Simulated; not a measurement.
## SiHCl2O (charge +1): single-point calculation

System: SiHCl2O, charge +1, SMILES [OH+]=[Si](Cl)Cl.
Method: RKS wB97M-V/def2-TZVPP.

The geometry is a minimum found at another level. The geometry comes from this level: PBE0-D4/def2-TZVP.

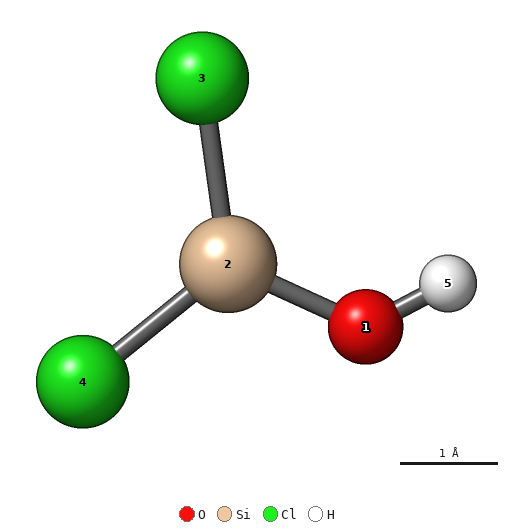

**Figure 1.** The structure as given in the input (ball-and-stick view, seen on its broad side; atoms are numbered from 1 in the order of the input). Bond lengths as drawn: Cl–Si 1.94 to 1.95 Å, H–O 0.97 Å and O–Si 1.57 Å.

Input
```yaml
crystal:
  periodic: [false, false, false]
  atoms:
    - {symbol: O, position_ang: [-0.523369, 0.781217, 0.761900]}
    - {symbol: Si, position_ang: [0.014365, -0.209104, -0.324562]}
    - {symbol: Cl, position_ang: [1.728330, -1.120563, -0.155122]}
    - {symbol: Cl, position_ang: [-1.125721, -0.488547, -1.870318]}
    - {symbol: H, position_ang: [-0.093605, 1.036997, 1.588103]}
basis:
  gaussian: {orbitals: def2-TZVPP}
total_charge: 1
hamiltonian: {xc: {name: wB97M-V}}
```

Launch command:
```bash
dft run in.yaml --threads 2 --pin off --events-out ev --progress --plain --max-ram 4352MiB
```

Output
```
Functional definition: wB97M-V
  name "wB97M-V"
  cite "Mardirossian & Head-Gordon, J. Chem. Phys. 144, 214110 (2016) doi:10.1063/1.4952647"
  cite "Becke, J. Chem. Phys. 107, 8554 (1997) doi:10.1063/1.475007"
  cite "Vydrov & Van Voorhis, J. Chem. Phys. 133, 244103 (2010) doi:10.1063/1.3521275"
  # Of w^i u^j: cxij and so on, Table III.
  parameter omega = 0.3/bohr
  parameter cx = 0.15
  parameter cx01 = 1.007
  parameter cx10 = 0.259
  parameter css00 = 0.443
  parameter css04 = -1.437
  parameter css10 = -4.535
  parameter css20 = -3.390
  parameter css43 = 4.278
  parameter cos00 = 1.000
  parameter cos10 = 1.358
  parameter cos20 = 2.924
  parameter cos21 = -8.812
  parameter cos60 = -1.390
  parameter cos61 = 9.142
  parameter b = 6.0
  parameter c = 0.01
  gx(w, u) = 1 - cx + cx01*u + cx10*w
  gss(w, u) = css00 + css04*u^4 + css10*w + css20*w^2 + css43*w^4*u^3
  gos(w, u) = cos00 + cos10*w + (cos20 + cos21*u)*w^2 + (cos60 + cos61*u)*w^6
  exchange = spin_sum(e_x_unif_sr(omega)*gx(b97_w, b97_u_x)) + cx*exact_x_sr(omega) + exact_x_lr(omega)
  correlation = spin_sum(e_c_pw_mod_same_spin*gss(b97_w, b97_u_same))
      + integral(e_c_pw_mod_opposite_spin*gos(b97_w_opposite, b97_u_opposite)) + vv10(b, c)
1121 factors; their error is unknown
180 factors; integrals over basis functions are off by at most 4.3e-5 eV
mean field evaluation 1: about -34974.5343 eV, gradient 6.7e1 eV
mean field evaluation 2: about -34970.8940 eV, gradient 8.1e1 eV
mean field evaluation 4: about -34981.4745 eV, gradient 1.9e0 eV
mean field evaluation 8: about -34981.4846 eV, gradient 3.4e-2 eV
mean field evaluation 16: about -34981.5226 eV, gradient 3.6e-5 eV
mean field -34981.52261115 eV, -1285.5472446321 hartree, gradient 9.6e-6 eV, S^2 0.000000; 0 other end points of the search recorded, 0 dependent functions left out
reference -34981.52264866 eV, -1285.5472460105 hartree; 28, 28 occupied and 143, 143 virtual orbitals, 1121 factors
Total energy: -34981.52264866 eV, -1285.5472460105 hartree
```

Key numbers

```tsv
quantity	value
outcome	converged
total energy	−34981.5226 eV
SCF solution under orbital rotations	stable
hardware	2 threads of Arm Neoverse V2, 23 GiB of memory available, shared host
wall time	7 s (CPU time 13 s)
peak memory	0.48 GiB
```
